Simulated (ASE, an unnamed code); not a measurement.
# H11RhC6NClO2 (P-1) (88 atoms): cheaper and dearer calculations compared, part 2 of 3

Aim: see how far forces, energy, pressure and gap of H11RhC6NClO2 (P-1) (88 atoms) move when the settings change, and what each change costs. A setting counts as converged where the r.m.s. difference of forces stays under 1 % of the r.m.s. force.

unnamed code; Kohn-Sham DFT, PBE+D3(BJ), PAW (set soft_2), plane waves.

The cell: 44 H, 4 Rh, 24 C, 4 N, 4 Cl and 8 O. The main run has no spin polarisation.

So far. Step 3 (Functional r2SCAN+D3(BJ) (500 eV)): Forces differ from the reference by 245 meV/Å r.m.s., 17 % of their size; the pressure by -1.7 GPa and the gap by +0.34 eV. Step 4 (Own harder PAW set (930 eV)): Forces differ from the reference by 15 meV/Å r.m.s., 1.1 % of their size.

## Step 5: Dispersion off

The dispersion term is taken out, to show its share in the forces. Such a term doesn't depend on the density, so the levels stay.

This step: Kohn-Sham DFT, PBE, PAW (set soft_2), plane waves (unnamed code).

The input, input.yaml:

```yaml
crystal:
  lattice:
    - [14.4098, 0.0, 0.0]
    - [3.60106, 6.5503, 0.0]
    - [2.52639, 0.91565, 10.42989]
  atoms:
    [... the 88 atom lines of step 2 ...]
kpoints:
  mp_grid: { grid: [1, 2, 1] }
hamiltonian:
  xc: pbe
scf:
  occupations: { method: fermi_dirac, width: 0.025 }
output:
  forces: true
  stress: true
  populations: true
  dos:
    method: { smearing: { sigma: 0.08 } }
    de: 0.1
    projected: { site_lists: { C: [C], Cl: [Cl], H: [H], "N": ["N"], O: [O] } }
  eigenvalues: true
```

Command:

```
$ dft run input.yaml --threads 4 --pin off --max-ram 8192MiB --backend cpu --events-out ev --progress --plain --runs-dir out
```

Numbers of over 12 decimals in the logs are rounded to 6 here.

Output:

```text
[...]
Crystal: 88 atoms, lattice volume = 984.462 Å³
Basis set: ecut = 420 eV, 19237 PW (Γ), exchange–correlation on 200×100×144 points (8 copies of the dense FFT grid, shifted against one another)
Bands: 240, of which v1, the nominal top of the filled ones, is band 152 counted from 1 (151 counted from 0)
Symmetry: 1 space group operations
[...]
k-points: 2
[...]
SCF iter   1: F=—  HF=-42734.488321 eV  |F-HF|=—  |Δ(HF+E_count)|=         —  Δρ=1.14e-2  dr2=2.10e0  ethr=1.77e-3  ⟨swp⟩=6.0  Hψ=2130  notcnv=0  defer=26
[...]
SCF iter  11: F=—  HF=-42734.043042 eV  |F-HF|=—  |Δ(HF+E_count)|=   4.09e-7  Δρ=6.86e-6  dr2=5.62e-7  ethr=5.91e-10  ⟨swp⟩=2.0  Hψ=520  notcnv=0  defer=160
SCF iter  12: F=-42734.043042 eV  HF=-42734.043042 eV  |F-HF|=2.60e-8  |Δ(HF+E_count)|=   6.78e-8  Δρ=2.54e-6  dr2=6.93e-8  ethr=3.29e-11  ⟨swp⟩=11.5  Hψ=2804  notcnv=0
SCF 1 converged in 12 iterations: F = -42734.043042 eV  dr2 = 6.93e-8
[...]
SCF converged after 12 iterations
Free energy (F): -42734.043042 eV
[...]
Internal energy: -42734.043042 eV  (E = F + TS)
E sigma→0 (E₀):  -42734.043042 eV
Fermi energy:    2.730895 eV
[...]
Σ components = -42734.043042   (vs F -42734.043042, Δ=0.00e0)
--- Forces (eV/Å), atoms counted from 1 ---
  atom   1  H      0.40279226    -0.49170043    -0.55839879
  atom   2  H      0.17066354     0.32552627     0.14686515
  atom   3  H      0.10350320    -0.19599522     0.21978303
  atom   4  H      0.14835818     0.12720583     0.62949497
[...]
atom  88  O     -1.56641347     4.50985669    -6.23719679
  max |Σ_I F_I| component: 2.85e-5 eV/Å
--- Stress (GPa, compression-positive) ---
        2.377512      -1.195772      -0.127483
       -1.195772       5.869964      -1.038547
       -0.127482      -1.038547       4.869980
  P = ⅓ Tr σ = 4.3725 GPa (43.725 kbar)
--- Band table (eV) ---
[...]
--- Löwdin populations: 88 sites ---
  site symbol       q [e]
     0      H      0.8098
     1      H      0.8135
     2      H      0.8114
[...]
87      O      6.1251
  spilling = 0.010063 (of n_electrons = 304.000000)
```

It took 23 s on 4 threads of Arm Neoverse V1, shared host; peak memory 2.4 GiB; 89 s of CPU time.

Forces differ from the reference by 4.9 meV/Å r.m.s., 0.35 % of their size; the pressure by +1.1 GPa.

## Step 6: Support functions medium

The cell is solved in localised support functions. The level medium gives here a grid of 90×48×60 points and a radius of 3.45 Å. Besides, the program derives a nominal cutoff of 464 eV for this run, against the reference's 420.

This step: Kohn-Sham DFT, PBE+D3(BJ), PAW (set soft_2), localised support functions (medium) (unnamed code).

input.yaml, the sections that differ from step 5:

```yaml
hamiltonian:
  xc: pbe
  dispersion: d3bj
scf:
  occupations: { method: fermi_dirac, width: 0.025 }
  eigensolver: { kind: { support_functions: { accuracy: medium } } }
  max_iter: 150
output:
  forces: true
  stress: true
# crystal, kpoints: as in step 5
```

Output:

```text
Warning: scf.eigensolver.kind.support_functions: disabling space-group detection — the functions' gradient is summed over unrotated k-points, so no spatial operation reduces the k-mesh or symmetrises the density; time reversal is kept, so that k and −k are solved as one point where they differ and the mesh holds both, and exact exchange and, on two spinor components, a DFT+U term hold to it where the run has them: [...]
Warning: basis.ecutwfc = 464 eV, auto-derived: no grid that the accuracy of the support functions lays serves the files at the lower one that their records recommend; a deck with other species or settings can derive another value
settings of this run that can trade accuracy for cost: scf.eigensolver.kind.support_functions [...]
[...]
Crystal: 88 atoms, lattice volume = 984.462 Å³
Basis set: ecut = 464 eV, 22313 PW (Γ), exchange–correlation on 240×120×160 points (8 copies of the dense FFT grid, shifted against one another)
Bands: 183, of which v1, the nominal top of the filled ones, is band 152 counted from 1 (151 counted from 0)
Symmetry: 1 space group operations
k-points: 2
[...]
Eigensolver: Support functions (medium, 90×48×60 points, laid for a spacing of at most 0.183426 Å, radius 3.453046 Å, up to 3.499062 Å in less dense regions, 4 species' potentials softened for the grid, 6 wholly corrected for its errors in the mean over positions, 6 with the egg-box correction, energy correction by stochastic trace)
[...]
SCF iter   1: F=—  HF=-42774.434029 eV  |F-HF|=—  |Δ(HF+E_count)|=         —  Δρ=1.21e-1  dr2=1.95e2  ethr=1.00e-1
[...]
SCF iter  11: F=—  HF=-42740.717109 eV  |F-HF|=—  |Δ(HF+E_count)|=   1.93e-3  Δρ=1.13e-5  dr2=2.18e-6  ethr=6.23e-9  κ⁻¹=3.6e-7(r=7)
SCF iter  12: F=-42740.718481 eV  HF=-42740.718481 eV  |F-HF|=3.94e-8  |Δ(HF+E_count)|=   1.37e-3  Δρ=6.21e-6  dr2=6.64e-7  ethr=7.16e-10
SCF 1 converged in 12 iterations: F = -42740.731939 eV  dr2 = 6.64e-7
[...]
SCF converged after 12 iterations
Stability not checked: this state was not tested for a lower state beside it, because the mixer in use, unlike msr1, does not test its closes by its own steps (another_mixer; see scf.mixing.algorithm and scf.lower_state_search)
Free energy (F): -42740.731939 eV
[...]
Internal energy: -42740.731939 eV  (E = F + TS)
E sigma→0 (E₀):  -42740.731939 eV
Fermi energy:    2.730089 eV
[...]
Σ components = -42740.731939   (vs F -42740.731939, Δ=0.00e0)
--- Forces (eV/Å), atoms counted from 1 ---
  atom   1  H      0.39847447    -0.48788001    -0.55231490
  atom   2  H      0.17499390     0.32248221     0.14228986
  atom   3  H      0.09805295    -0.19364028     0.21357681
  atom   4  H      0.15348598     0.12569990     0.63425961
[...]
atom  88  O     -1.55853871     4.48273203    -6.19981014
  max |Σ_I F_I| component: 1.35e-3 eV/Å
--- Stress (GPa, compression-positive) ---
        1.253659      -1.197025      -0.130095
       -1.197025       4.751289      -1.047509
       -0.130095      -1.047515       3.699746
  P = ⅓ Tr σ = 3.2349 GPa (32.349 kbar)
--- Band table (eV) ---
[...]
guard bands above this table: 27 of the run's 183 bands (output.publish_guard_bands: true publishes all)
[...]
```

Elapsed: 2.3 min, on 4 threads; peak memory 2.4 GiB; 8.8 min of CPU time.

The program notes that the band table was not solved further than the SCF left it and it switched symmetry off.

Keys that differ from the reference: support_functions.accuracy = "medium" and scf.max_iter = 150.

Forces differ from the reference by 12 meV/Å r.m.s., 0.84 % of their size, within a tolerance of 1 %; the energy by -4.1 meV/atom and the pressure by -0.037 GPa.

## Step 7: A changed input

A doubtful change is made on purpose, to see how the program answers.

This step: Kohn-Sham DFT, PBE+D3(BJ), PAW (set soft_2), plane waves (unnamed code).

input.yaml, the sections that differ from step 6:

```yaml
scf:
  occupations: { method: fermi_dirac, width: 0.025 }
  max_iter: 80
output:
  forces: true
basis:
  ecutwfc: "400 K"
# crystal, kpoints, hamiltonian: as in step 6
```

Output:

```text
Error: inconsistent input (basis.ecutwfc, kpoints): the smallest per-k basis holds n_pw = 0 plane waves (k-point 1, counted from 0 among those solved) but the deck needs at least 153 band(s) per channel, and no run solves more bands than the smallest per-k basis has plane waves; [...]
```

Run time: 0.06 s. Hardware: 4 threads; peak memory 0.081 GiB.

The run ended with an error.

The program's message: “Error: inconsistent input (basis.ecutwfc, kpoints): the smallest per-k basis holds n_pw = 0 plane waves (k-point 1, counted from 0 among those solved) but the deck needs at least 153 band(s) per chann …”

The fault in the input: a cutoff in the wrong unit (basis.ecutwfc = "400 K"). The fix is to take out basis.ecutwfc.

## Step 8: What each setting buys

Each row is set against the plane-wave reference (Kohn-Sham DFT, PBE+D3(BJ), PAW (set soft_2), plane waves; r.m.s. force component 1.40 eV/Å). Energies are set beside the reference only for runs with its functional, potentials and electron count. Times are for 4 threads of Arm Neoverse V1, shared host. The reference's time includes Bader charges, the DOS, ELF and grids, which some other runs skip.

```
                              run  Δ force, r.m.s. (meV/Å)  share of r.m.s. force (%)  Δ energy (meV/atom)  Δ pressure (GPa)  Δ gap (eV)  cycles     time  host memory (GiB)
                        reference                        -                          -                    -                 -           -      12  5.6 min                2.4
functional r2SCAN+D3(BJ) (500 eV)                      245                       17.5                    -             -1.67       0.335      12     59 s                4.5
      own harder PAW set (930 eV)                     15.3                       1.09                    -            0.0064      0.0027      15     98 s                5.6
                   dispersion off                     4.86                      0.346                    -              1.10           0      12     23 s                2.4
         support functions medium                     11.8                      0.838                -4.15           -0.0375      0.0037      12  2.3 min                2.4
```

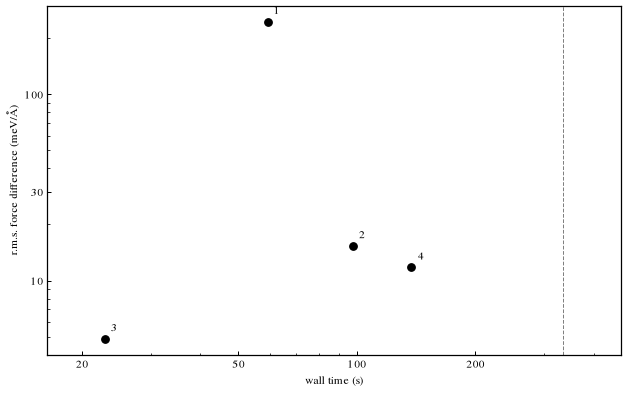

Force difference from the reference against wall time; the dashed line marks the reference's time. Points: 1 functional r2SCAN+D3(BJ) (500 eV); 2 own harder PAW set (930 eV); 3 dispersion off; 4 support functions medium.

## Step 9: What the reference run shows

With the settings judged, the reference run is read for its physics.

Neighbours are counted within 1.34 Å (H-C), 1.27 Å (H-N), 1.85 Å (C-C), 1.56 Å (C-O), 1.79 Å (C-N), 2.55 Å (C-Rh), 2.85 Å (Cl-Rh), 2.58 Å (N-Rh).

Length of the force by element and coordination:

```
element  coordination  atoms  mean length of the force (eV/Å)  spread  least   most
      C           all     24                             2.73    1.83  0.889   7.46
      C             2      8                             4.35    2.21  0.993   7.46
      C             4     16                             1.93   0.788  0.889   3.28
     Cl           all      4                            0.301   0.126  0.146  0.474
      H           all     44                            0.762   0.548  0.136   2.71
      N           all      4                             1.83   0.691  0.971   2.63
      O           all      8                             4.43    2.25   1.11   7.86
     Rh           all      4                             1.37   0.490  0.804   2.13
```

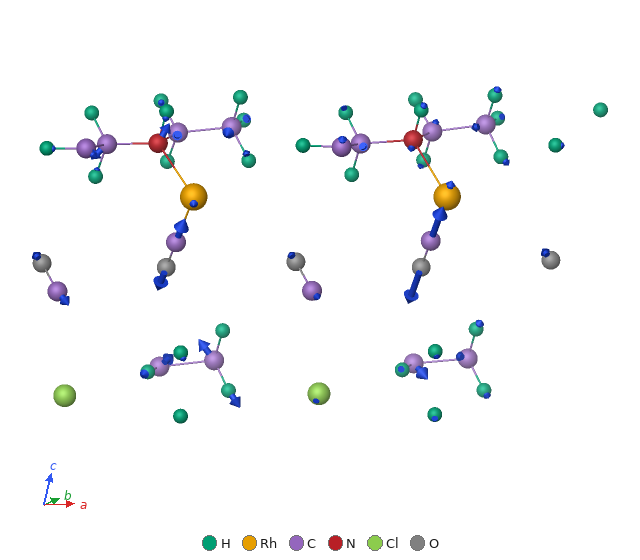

Forces as arrows; the longest in the cell is 7.86 eV/Å. Drawn is a slice 4 Å thick, seen along the normal of the ac plane. Bonds to atoms that aren't drawn are left out.

Löwdin charges by element and coordination (they lack the spilled electrons, 0.035 e an atom on average):

```
element  coordination  atoms  mean charge (e)  spread   least    most
      C           all     24           -0.119   0.295  -0.471   0.289
      C             2      8            0.264  0.0156   0.244   0.289
      C             4     16           -0.310   0.144  -0.471  -0.158
     Cl           all      4           -0.503  0.0127  -0.516  -0.482
      H           all     44            0.197  0.0327   0.155   0.300
      N           all      4           -0.295   0.009  -0.306  -0.286
      O           all      8           -0.133  0.0126  -0.153  -0.111
     Rh           all      4            0.378  0.0077   0.371   0.389
```

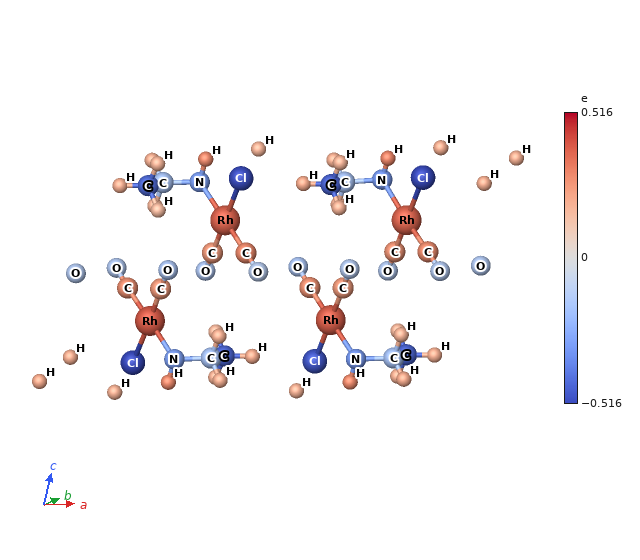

Atoms coloured by Löwdin charge. Drawn is a slice 4 Å thick, seen along the normal of the ac plane. Bonds to atoms that aren't drawn are left out.

Bader charges by element and coordination:

```
element  coordination  atoms  mean Bader charge (e)  spread    least    most
      C           all     24                  0.438   0.460  -0.0834    1.11
      C             2      8                   1.06  0.0259     1.02    1.11
      C             4     16                  0.128   0.174  -0.0834   0.335
     Cl           all      4                 -0.599  0.0099   -0.608  -0.582
      H           all     44                 0.0641   0.108   0.0063   0.410
      N           all      4                  -1.02  0.0149    -1.03  -0.994
      O           all      8                  -1.17  0.0159    -1.19   -1.14
     Rh           all      4                  0.617  0.0092    0.603   0.627
```

Density of states as counts of states in windows of 1 eV (from the Fermi level), total and the larger projections:

```
from (eV)  to (eV)  total   C p  H s   O p  Cl p  N p
      -10       -9    7.3   2.7  1.2   0.7   0.0  1.8
       -9       -8   28.0  10.5  1.7   9.5   0.1  2.1
       -8       -7   38.6  14.5  2.8  14.6   0.3  1.4
       -7       -6   12.1   7.0  3.1   0.2   0.1  1.0
       -6       -5   19.3  10.2  6.0   0.1   0.5  1.6
       -5       -4   31.4  13.9  7.4   0.6   5.5  1.3
       -4       -3   23.5   2.7  2.5   1.1   7.0  2.7
       -3       -2   23.8   1.2  0.2   1.6   8.6  0.3
       -2       -1    8.2   0.2  0.0   0.0   0.2  0.1
       -1        1    0.0   0.0  0.0   0.0   0.0  0.0
        1        2   13.2   5.3  0.3   2.1   0.6  0.3
        2        3   19.8   9.9  0.2   4.1   0.3  0.3
        3        4    7.4   3.9  0.2   1.6   0.0  0.0
        4        5   11.9   1.6  4.0   0.1   0.1  0.2
```

Between -26 and -10 eV lie 80 more states.

The stored curve holds about 272 of the 304 electrons; the rest, give or take the few that broadening carries across the Fermi level, lie in deeper levels below its range.

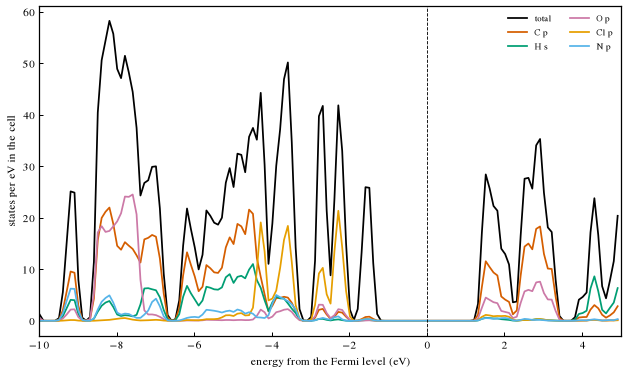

Total and projected density of states, with the broadening of the input.

Not all projections were asked for or kept, so they needn't add up to the total.

The levels nearest the highest filled one (over half full), pooled over k-points and spins:

```
level less the highest filled one (eV)  occupation
                                -0.138           2
                                -0.118           2
                               -0.0677           2
                               -0.0566           2
                               -0.0018           2
                                     0           2
                                  2.88           0
                                  2.89           0
                                  2.93           0
                                  2.95           0
                                  3.00           0
                                  3.03           0
```

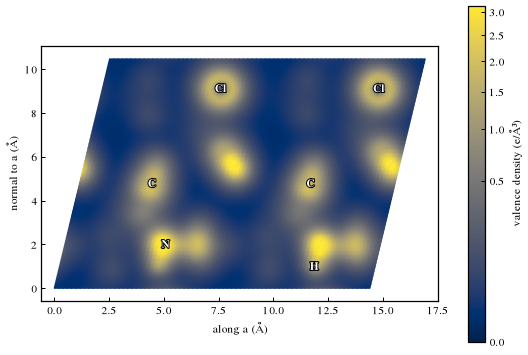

Valence density in the ac plane at fractional y = 0.304, with atoms of C and N and Cl and H within 0.2 Å of it. It is the smooth field of the valence electrons, not physical close to the nuclei. The colour scale is stretched toward low values.

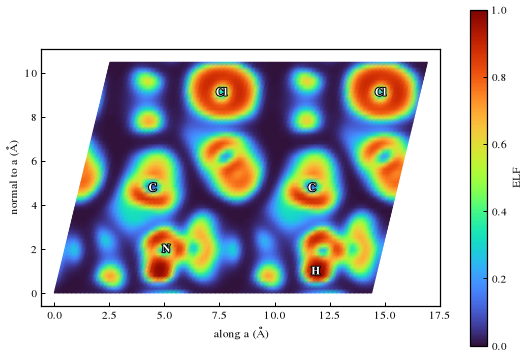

ELF in the ac plane at fractional y = 0.304, with atoms of C and N and Cl and H within 0.2 Å of it. It is the smooth field of the valence electrons, not physical close to the nuclei.

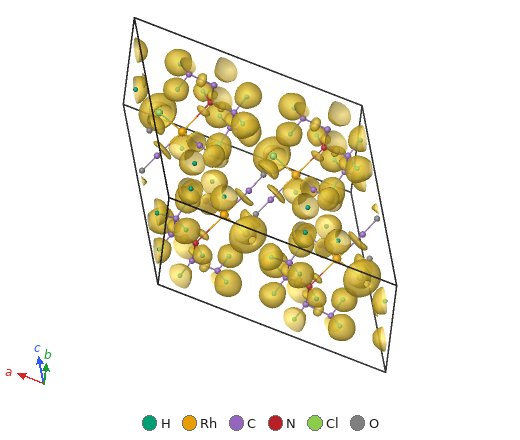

Surface of ELF = 0.85. Bonds to atoms that aren't drawn are left out.

Forces differ by site in this geometry: C atoms with 2 neighbours bear 4.4 eV/Å on average, against 1.9 eV/Å for those with 4. Mean Löwdin charges: C -0.12, Cl -0.50, H +0.20, N -0.30, O -0.13, Rh +0.38 e (they miss 1.0 % of the electrons, so they add up to more than the cell's charge). Mean Bader charges: C +0.44, Cl -0.60, H +0.06, N -1.02, O -1.17, Rh +0.62 e.

(Part 2 of 3 ends here.)

[Logs are printed without paths, hosts, clocks, repeated set-up lines and the standing remarks that a program may print on its own settings, such as how far it seeks lower states.]

[Hosts, paths, dates, database ids (printed as entryN), source tags and the programs' standing remarks are cut or masked in the printed files.]
